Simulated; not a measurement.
Geometry relaxation of RbFe3H6Se2O14 (part 1 of 3)

System: RbFe3H6Se2O14 (R-3m, 26 atoms in the cell).
Method: DFT, PBE, plane-wave PAW, default files, scalar-relativistic, spin-polarised.

The structure derives from an entry of the Crystallography Open Database.

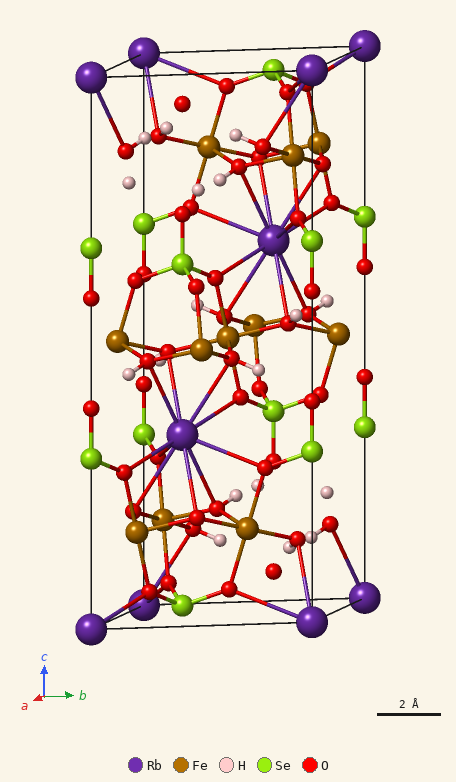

**Figure 1.** The starting structure (ball-and-stick view of the cell 3 times as large as that of the calculation, set on its symmetry axes, seen slightly off an axis). An atom can appear more than once, as a periodic image.

**Input**
```yaml
crystal:
  lattice:
    - [3.7011, 2.1368310813, 5.9386666667]
    - [-3.7011, 2.1368310813, 5.9386666667]
    - [0.0, -4.2736621626, 5.9386666667]
  atoms:
    - { symbol: Rb, position: [0.0, 0.0, 0.0] }
    - { symbol: Fe, position: [0.5, 0.0, 0.0], spin: 5.0 }
    - { symbol: Fe, position: [0.0, 0.5, 0.0], spin: 5.0 }
    - { symbol: Fe, position: [0.0, 0.0, 0.5], spin: 5.0 }
    - { symbol: H, position: [0.317, 0.317, 0.729] }
    - { symbol: H, position: [0.729, 0.317, 0.317] }
    - { symbol: H, position: [0.317, 0.729, 0.317] }
    - { symbol: H, position: [0.271, 0.683, 0.683] }
    - { symbol: H, position: [0.683, 0.683, 0.271] }
    - { symbol: H, position: [0.683, 0.271, 0.683] }
    - { symbol: Se, position: [0.30926, 0.30926, 0.30926] }
    - { symbol: Se, position: [0.69074, 0.69074, 0.69074] }
    - { symbol: O, position: [0.40024, 0.40024, 0.40024] }
    - { symbol: O, position: [0.59976, 0.59976, 0.59976] }
    - { symbol: O, position: [0.51834, 0.15699, 0.15699] }
    - { symbol: O, position: [0.15699, 0.51834, 0.15699] }
    - { symbol: O, position: [0.15699, 0.15699, 0.51834] }
    - { symbol: O, position: [0.84301, 0.84301, 0.48166] }
    - { symbol: O, position: [0.84301, 0.48166, 0.84301] }
    - { symbol: O, position: [0.48166, 0.84301, 0.84301] }
    - { symbol: O, position: [0.2671, 0.2671, 0.88805] }
    - { symbol: O, position: [0.88805, 0.2671, 0.2671] }
    - { symbol: O, position: [0.2671, 0.88805, 0.2671] }
    - { symbol: O, position: [0.11195, 0.7329, 0.7329] }
    - { symbol: O, position: [0.7329, 0.7329, 0.11195] }
    - { symbol: O, position: [0.7329, 0.11195, 0.7329] }
magnetization:
  spin_polarized: true
kpoints:
  mp_grid: { grid: [4, 4, 4] }
scf:
  occupations: { method: fermi_dirac, width: 0.02 }
hamiltonian:
  xc: pbe
  pseudopotentials: { kind: paw }
output:
  forces: true
  stress: true
  populations: true
  efg:
    quadrupole_moments_barn: { Rb: 0.1335, Fe: 0.16, H: 0.00285783, O: -0.02558 }
    contact_densities: true
relax:
  f_tol: 0.02
  max_steps: 60
```

Run on 2 threads of Intel Xeon @ 2.50GHz (Skylake/Cascade Lake), 189 GiB of memory available, shared host.

Command:
```bash
dft run input.yaml --threads 2 --pin off --max-ram 5120MiB --backend cpu --events-out ev --progress --plain --runs-dir out
```

**Log**
```
Warning: where an SCF of this run starts from atoms to list the orders of its open shells, Fe (sites 1, 2, 3, from 0) starts with 4.00 μB on its 3d shell, in the place of the 5.00 μB that the deck gives it: its open shells can hold no more by Hund's first rule. To start from spheres of the given moment, type scf.initial_density.shell_occupations: []
Warning: output.stress: scf.convergence.dr2_threshold = 1e-7 eV (the SCF's general default) is looser than the 2.6e-9 eV advised for a printed stress (1e-10 eV for each atom of the cell: 26). What an SCF threshold leaves in a stress goes as its square root, and in the free energy as the threshold itself, and one threshold admits the most on a small cell: of the crystals measured, under no hybrid functional and no lock of the moments, on runs that ended without the residual-converged pass, on stresses that held no estimate of that error, the worst erred by over 100 MPa in a component at 1e-7 eV an atom and by under 5 at 1e-10. Every solve of this run answers to scf.convergence.dr2_threshold, and the tensor of one is reported: a single SCF on the reported geometry and on this run's grids (its basis.xc_grid and basis.ecutrho_ratio typed), with scf.convergence.dr2_threshold at 2.6e-9 eV or tighter, prints it and tightens no other solve. Else set scf.convergence.dr2_threshold to 2.6e-9 eV or tighter. The threshold is an SCF's pass mark: one that does not reach it within its budget of iterations ends unconverged, or closes short of it on a stop that the run arms, and scf.convergence.dr2_threshold's page says what that costs each kind of run
Rb: output.efg is read without spin–orbit coupling, which moves field gradients at and beside such atoms by some per cent and up to a factor of two; PAW files take it under magnetization.noncollinear and magnetization.spin_orbit
Engine: dft, x86_64-unknown-linux-gnu
Pseudopotentials: kind: paw
Pseudopotential: Rb, paw, valence charge 9, recommended cutoff 420 eV (normal), Rb.paw
Pseudopotential: Fe, paw, valence charge 16, recommended cutoff 420 eV (normal), Fe.paw
Pseudopotential: H, paw, valence charge 1, recommended cutoff 420 eV (normal), H.paw
Pseudopotential: Se, paw, valence charge 16, recommended cutoff 420 eV (normal), Se.paw
Pseudopotential: O, paw, valence charge 6, recommended cutoff 420 eV (normal), O.paw
Functional definition: PBE
  parameter kappa = 0.804
  parameter beta = 0.06672455060314922
  exchange = pbe_x(kappa = kappa, mu = beta*pi^2/3)
  correlation = pbe_c(beta = beta)
Crystal: 26 atoms, lattice volume = 281.800 Å³
Basis set: ecut = 420 eV, 5539 PW (Γ), exchange–correlation on 100×100×100 points (8 copies of the dense FFT grid, shifted against one another)
Bands: 123, of which v1, the nominal top of the filled ones, is band 90 counted from 1 (89 counted from 0)
Symmetry: 12 space group operations
Space group: R-3m (ITA 166), of the structure as read, at distance tolerance 6.6e-5 Å
Magnetic group: BNS 166.97 (UNI 1327), of the structure as read, at distance tolerance 6.6e-5 Å
k-points: 13 of 64
Non-local potential: Rb, projectors of the file, l = 0: 3, l = 1: 2, l = 2: 2
Non-local potential: Fe, projectors of the file, l = 0: 3, l = 1: 2, l = 2: 3, l = 3: 1
Non-local potential: H, projectors of the file, l = 0: 2, l = 1: 1
Non-local potential: Se, projectors of the file, l = 0: 2, l = 1: 2, l = 2: 3, l = 3: 1
Non-local potential: O, projectors of the file, l = 0: 2, l = 1: 2, l = 2: 1
PAW form: soft (Blöchl's): semilocal exchange-correlation on the pseudo side does not see the compensation charge
PAW one-centre angular grid: Rb, 110 points (default); XC on 64 Gauss nodes
PAW one-centre angular grid: Fe, 590 points (default); XC on 64 Gauss nodes
PAW one-centre angular grid: H, 110 points (default); XC on 64 Gauss nodes
PAW one-centre angular grid: Se, 590 points (default); XC on 64 Gauss nodes
PAW one-centre angular grid: O, 110 points (default); XC on 64 Gauss nodes
Initial density: superposition of atomic densities (chi_scale 0.1, normalization cell, long waves kept (reshape's long-wave potential 0.11 eV rms))
Starting moments: Σ|m| = 15 μB on 3 of 26 sites
Initial wavefunctions: pseudopotential atomic-orbital guess
Functional: x = pbe(κ = 0.804, μ = 0.2195149727645171), c = pbe(β = 0.06672455060314922)
SCF iter   1: F=—  HF=-35696.344886 eV  |F-HF|=—  |Δ(HF+E_count)|=         —  Δρ=1.30e-1 (↑1.10e-1 ↓1.30e-1)  dr2=2.58e2  dr2_m=3.03e0  M=8.295 μB ∫|m|=11.085 μB  β_m=0.30  ethr=3.10e-3  ⟨swp⟩=6.0  Hψ=12751  notcnv=0  defer=72
Mixer restart at iter 1: flushing history
preconditioner: auto → Kerker (q_TF=auto, 2.530 Å⁻¹)  [metal: Δε(μ)=0.007 eV  Ē_g=15.069 eV  σ=0.020 eV  W_gap=0.09  n_scr=64 (ndim 8)  ℏωp=25.5 eV  f_vac=0.048  D(μ)=42.01/eV (n_scr^D=644)]
spin=Collinear: Kerker preconditioning applied to the charge; magnetization (m = ρ↑ − ρ↓) channel mixes plain (no charge-response kernel on spin).
SCF iter   2: F=—  HF=-35689.330327 eV  |F-HF|=—  |Δ(HF+E_count)|=    7.01e0  Δρ=5.04e-2 (↑5.04e-2 ↓4.83e-2)  dr2=4.38e1  dr2_m=4.41e-1  M=11.360 μB ∫|m|=11.465 μB  β_m=0.32  ethr=3.10e-3  ⟨swp⟩=3.3  Hψ=7080  notcnv=0  defer=590
SCF iter   3: F=—  HF=-35683.511834 eV  |F-HF|=—  |Δ(HF+E_count)|=    5.82e0  Δρ=3.02e-2 (↑2.81e-2 ↓3.02e-2)  dr2=2.21e1  dr2_m=2.35e-1  M=11.109 μB ∫|m|=11.319 μB  β_m=0.47  ethr=3.10e-3  ⟨swp⟩=2.5  Hψ=5422  notcnv=0  defer=604
SCF iter   4: F=—  HF=-35679.145663 eV  |F-HF|=—  |Δ(HF+E_count)|=    4.37e0  Δρ=1.41e-2 (↑1.20e-2 ↓1.41e-2)  dr2=6.77e0  dr2_m=4.41e-2  M=10.908 μB ∫|m|=11.065 μB  β_m=0.58  ethr=3.10e-3  ⟨swp⟩=3.1  Hψ=5235  notcnv=0  defer=617
SCF iter   5: F=—  HF=-35678.036203 eV  |F-HF|=—  |Δ(HF+E_count)|=    1.11e0  Δρ=9.49e-3 (↑9.49e-3 ↓9.12e-3)  dr2=1.82e0  dr2_m=3.97e-2  M=10.924 μB ∫|m|=11.073 μB  β_m=0.77  ethr=3.10e-3  ⟨swp⟩=3.2  Hψ=4348  notcnv=0  defer=587
SCF iter   6: F=—  HF=-35677.768081 eV  |F-HF|=—  |Δ(HF+E_count)|=   2.68e-1  Δρ=7.78e-3 (↑7.78e-3 ↓5.33e-3)  dr2=5.52e-1  dr2_m=3.01e-2  M=11.102 μB ∫|m|=11.238 μB  β_m=0.76  ethr=1.02e-3  ⟨swp⟩=3.2  Hψ=5216  notcnv=0  defer=588
SCF iter   7: F=—  HF=-35678.091427 eV  |F-HF|=—  |Δ(HF+E_count)|=         —  Δρ=2.39e-2 (↑2.38e-2 ↓2.39e-2)  dr2=3.69e-1  dr2_m=1.30e0  M=13.000 μB ∫|m|=13.036 μB  β_m=1.00  ethr=3.08e-4  ⟨swp⟩=2.7  Hψ=5216  notcnv=0  defer=588
Mixer restart at iter 7: flushing history
SCF iter   8: F=—  HF=-35677.888181 eV  |F-HF|=—  |Δ(HF+E_count)|=   2.03e-1  Δρ=3.67e-3 (↑2.23e-3 ↓3.67e-3)  dr2=1.44e-1  dr2_m=5.14e-3  M=13.000 μB ∫|m|=13.051 μB  β_m=0.76  ethr=2.79e-5  ⟨swp⟩=3.0  Hψ=7066  notcnv=0  defer=588
SCF iter   9: F=—  HF=-35677.876716 eV  |F-HF|=—  |Δ(HF+E_count)|=         —  Δρ=1.81e-3 (↑1.81e-3 ↓1.32e-3)  dr2=7.51e-2  dr2_m=1.32e-3  M=13.000 μB ∫|m|=13.052 μB  β_m=0.76  ethr=2.79e-5  ⟨swp⟩=2.8  Hψ=6365  notcnv=0  defer=576
Mixer restart at iter 9: flushing history
SCF iter  10: F=—  HF=-35677.868373 eV  |F-HF|=—  |Δ(HF+E_count)|=   8.34e-3  Δρ=1.09e-3 (↑8.94e-4 ↓1.09e-3)  dr2=4.86e-2  dr2_m=1.42e-4  M=13.000 μB ∫|m|=13.053 μB  β_m=0.88  ethr=2.79e-5  ⟨swp⟩=2.5  Hψ=5010  notcnv=0  defer=576
SCF iter  11: F=—  HF=-35677.863966 eV  |F-HF|=—  |Δ(HF+E_count)|=   4.41e-3  Δρ=1.38e-3 (↑1.38e-3 ↓1.33e-3)  dr2=3.25e-2  dr2_m=1.80e-4  M=13.000 μB ∫|m|=13.053 μB  β_m=0.70  ethr=2.72e-5  ⟨swp⟩=2.2  Hψ=5749  notcnv=0  defer=576
SCF iter  12: F=—  HF=-35677.856089 eV  |F-HF|=—  |Δ(HF+E_count)|=   7.88e-3  Δρ=4.21e-4 (↑3.98e-4 ↓4.21e-4)  dr2=5.89e-3  dr2_m=1.40e-4  M=13.000 μB ∫|m|=13.054 μB  β_m=0.86  ethr=1.82e-5  ⟨swp⟩=2.0  Hψ=5991  notcnv=0  defer=576
SCF iter  13: F=—  HF=-35677.854040 eV  |F-HF|=—  |Δ(HF+E_count)|=   2.05e-3  Δρ=1.65e-4 (↑1.65e-4 ↓1.58e-4)  dr2=5.59e-4  dr2_m=6.59e-6  M=13.000 μB ∫|m|=13.054 μB  β_m=0.88  ethr=3.29e-6  ⟨swp⟩=2.1  Hψ=4876  notcnv=0  defer=576
SCF iter  14: F=—  HF=-35677.853951 eV  |F-HF|=—  |Δ(HF+E_count)|=   8.86e-5  Δρ=1.90e-4 (↑8.05e-5 ↓1.90e-4)  dr2=1.57e-4  dr2_m=1.36e-5  M=13.000 μB ∫|m|=13.054 μB  β_m=0.94  ethr=3.12e-7  ⟨swp⟩=2.0  Hψ=5215  notcnv=0  defer=576
SCF iter  15: F=—  HF=-35677.853999 eV  |F-HF|=—  |Δ(HF+E_count)|=   4.75e-5  Δρ=4.56e-5 (↑3.45e-5 ↓4.56e-5)  dr2=2.22e-5  dr2_m=7.64e-7  M=13.000 μB ∫|m|=13.054 μB  β_m=0.84  ethr=8.78e-8  ⟨swp⟩=2.0  Hψ=5344  notcnv=0  defer=576
SCF iter  16: F=—  HF=-35677.853993 eV  |F-HF|=—  |Δ(HF+E_count)|=   5.64e-6  Δρ=3.31e-5 (↑1.86e-5 ↓3.31e-5)  dr2=9.49e-6  dr2_m=3.46e-7  M=13.000 μB ∫|m|=13.054 μB  β_m=0.92  ethr=1.24e-8  ⟨swp⟩=2.0  Hψ=5157  notcnv=0  defer=576
SCF iter  17: F=-35677.853995 eV  HF=-35677.853997 eV  |F-HF|=1.64e-6  |Δ(HF+E_count)|=   3.77e-6  Δρ=1.53e-5 (↑9.42e-6 ↓1.53e-5)  dr2=2.93e-6  dr2_m=7.50e-8  M=13.000 μB ∫|m|=13.054 μB  ethr=5.30e-9  ⟨swp⟩=2.5  Hψ=10315  notcnv=0
SCF 1 converged in 17 iterations: F = -35677.853995 eV  dr2 = 2.93e-6
  greatest PAW one-centre occupation: 1.003 electrons in one spin orbital (limit 2), on the Fe atom at site 1 (counted from 0), in its partial waves of l = 1
relax step   1: F+E_penalty+E_count = -35677.85399521 eV  Δ(F+E_penalty+E_count) = +0.000e0 eV  max|allowed force component| = 1.494e0 eV/Å  Δτ_max = 0.0000 Å  (17 SCF iters, dr2 threshold 1.00e-5 eV, accepted)
Initial density: handed on by an earlier stage of this run
Starting moments: Σ|m| = 15 μB on 3 of 26 sites; this step starts from the density that it was given
Initial wavefunctions: those handed on with the density
iter 1 solved again at ethr=1.10e-4 eV; its pass at ethr=3.10e-3 eV (dr2=1.97e-1 eV) is discarded
SCF iter   1: F=—  HF=-35678.049076 eV  |F-HF|=—  |Δ(HF+E_count)|=         —  Δρ=7.40e-3 (↑7.36e-3 ↓7.40e-3)  dr2=1.99e-1  dr2_m=6.66e-3  M=13.000 μB ∫|m|=13.057 μB  β_m=0.30  ethr=1.10e-4  ⟨swp⟩=1.4  Hψ=11963  notcnv=0  defer=559
preconditioner: auto → Kerker (q_TF=auto, 2.530 Å⁻¹)  [metal: Δε(μ)=0.009 eV  Ē_g=14.773 eV  σ=0.020 eV  W_gap=0.11  n_scr=64 (ndim 8)  ℏωp=25.7 eV  f_vac=0.125  D(μ)=15.22/eV (n_scr^D=148)]
spin=Collinear: Kerker preconditioning applied to the charge; magnetization (m = ρ↑ − ρ↓) channel mixes plain (no charge-response kernel on spin).
SCF iter   2: F=—  HF=-35678.065646 eV  |F-HF|=—  |Δ(HF+E_count)|=   1.66e-2  Δρ=5.36e-3 (↑5.22e-3 ↓5.36e-3)  dr2=1.06e-1  dr2_m=4.17e-3  M=13.000 μB ∫|m|=13.057 μB  β_m=0.65  ethr=1.10e-4  ⟨swp⟩=2.0  Hψ=3395  notcnv=0  defer=559
SCF iter   3: F=—  HF=-35678.096861 eV  |F-HF|=—  |Δ(HF+E_count)|=   3.12e-2  Δρ=1.33e-3 (↑9.81e-4 ↓1.33e-3)  dr2=1.45e-2  dr2_m=5.97e-4  M=13.000 μB ∫|m|=13.059 μB  β_m=0.71  ethr=5.90e-5  ⟨swp⟩=2.0  Hψ=4745  notcnv=0  defer=559
SCF iter   4: F=—  HF=-35678.098994 eV  |F-HF|=—  |Δ(HF+E_count)|=   2.13e-3  Δρ=6.34e-4 (↑4.43e-4 ↓6.34e-4)  dr2=5.33e-3  dr2_m=1.32e-4  M=13.000 μB ∫|m|=13.059 μB  β_m=0.85  ethr=8.09e-6  ⟨swp⟩=2.0  Hψ=4519  notcnv=0  defer=559
SCF iter   5: F=—  HF=-35678.099883 eV  |F-HF|=—  |Δ(HF+E_count)|=   8.89e-4  Δρ=3.25e-4 (↑3.00e-4 ↓3.25e-4)  dr2=1.58e-3  dr2_m=1.65e-5  M=13.000 μB ∫|m|=13.059 μB  β_m=0.85  ethr=2.98e-6  ⟨swp⟩=2.2  Hψ=4781  notcnv=0  defer=559
SCF iter   6: F=—  HF=-35678.099803 eV  |F-HF|=—  |Δ(HF+E_count)|=   7.98e-5  Δρ=1.61e-4 (↑1.12e-4 ↓1.61e-4)  dr2=4.19e-4  dr2_m=9.51e-6  M=13.000 μB ∫|m|=13.059 μB  β_m=0.92  ethr=8.80e-7  ⟨swp⟩=2.0  Hψ=4576  notcnv=0  defer=559
SCF iter   7: F=—  HF=-35678.099808 eV  |F-HF|=—  |Δ(HF+E_count)|=   4.73e-6  Δρ=1.18e-4 (↑6.69e-5 ↓1.18e-4)  dr2=1.40e-4  dr2_m=4.96e-6  M=13.000 μB ∫|m|=13.059 μB  β_m=0.94  ethr=2.34e-7  ⟨swp⟩=2.4  Hψ=5197  notcnv=0  defer=559
SCF iter   8: F=-35678.099741 eV  HF=-35678.099790 eV  |F-HF|=4.90e-5  |Δ(HF+E_count)|=   1.75e-5  Δρ=7.65e-5 (↑3.64e-5 ↓7.65e-5)  dr2=5.59e-5  dr2_m=2.44e-6  M=13.000 μB ∫|m|=13.059 μB  ethr=5.59e-8  ⟨swp⟩=2.3  Hψ=10588  notcnv=0
SCF 2 converged in 8 iterations: F = -35678.099741 eV  dr2 = 5.59e-5
[... from here on the iterations of each SCF are left out, up to the last one ...]
relax step   2: F+E_penalty+E_count = -35678.09974124 eV  Δ(F+E_penalty+E_count) = -2.457e-1 eV  max|allowed force component| = 7.674e-1 eV/Å  Δτ_max = 0.1638 Å  (8 SCF iters, dr2 threshold 1.00e-4 eV, accepted)
[... from here on the SCF iterations and repeated set-up lines of each step are left out, up to the last step ...]
SCF 3 converged in 8 iterations: F = -35678.156549 eV  dr2 = 1.97e-5
relax step   3: F+E_penalty+E_count = -35678.15654854 eV  Δ(F+E_penalty+E_count) = -5.681e-2 eV  max|allowed force component| = 3.869e-1 eV/Å  Δτ_max = 0.1362 Å  (8 SCF iters, dr2 threshold 3.68e-5 eV, accepted)
SCF 4 converged in 6 iterations: F = -35678.187511 eV  dr2 = 2.30e-5
relax step   4: F+E_penalty+E_count = -35678.18751069 eV  Δ(F+E_penalty+E_count) = -3.096e-2 eV  max|allowed force component| = 1.610e-1 eV/Å  Δτ_max = 0.0488 Å  (6 SCF iters, dr2 threshold 3.80e-5 eV, accepted)
SCF 5 converged in 6 iterations: F = -35678.190146 eV  dr2 = 2.69e-6
relax step   5: F+E_penalty+E_count = -35678.19014577 eV  Δ(F+E_penalty+E_count) = -2.635e-3 eV  max|allowed force component| = 5.511e-2 eV/Å  Δτ_max = 0.0043 Å  (6 SCF iters, dr2 threshold 4.49e-6 eV, accepted)
SCF 6 converged in 9 iterations: F = -35678.190113 eV  dr2 = 8.26e-8
relax step   6: F+E_penalty+E_count = -35678.19011312 eV  Δ(F+E_penalty+E_count) = +3.265e-5 eV  max|allowed force component| = 4.050e-2 eV/Å  Δτ_max = 0.0042 Å  (9 SCF iters, rejected (line search))
SCF 7 converged in 9 iterations: F = -35678.190147 eV  dr2 = 6.53e-8
relax step   7: F+E_penalty+E_count = -35678.19014726 eV  Δ(F+E_penalty+E_count) = -1.493e-6 eV  max|allowed force component| = 5.455e-2 eV/Å  Δτ_max = 0.0000 Å  (9 SCF iters, accepted)
SCF 8 converged in 9 iterations: F = -35678.190118 eV  dr2 = 6.73e-8
relax step   8: F+E_penalty+E_count = -35678.19011843 eV  Δ(F+E_penalty+E_count) = +2.883e-5 eV  max|allowed force component| = 4.000e-2 eV/Å  Δτ_max = 0.0042 Å  (9 SCF iters, rejected (line search))
```

Run time: the run behind this (26 atoms in its input) needed 9.1 min of wall time on 2 threads of Intel Xeon at 2.5 GHz (Skylake/Cascade Lake). The machine was shared with other jobs. The program was a development build.
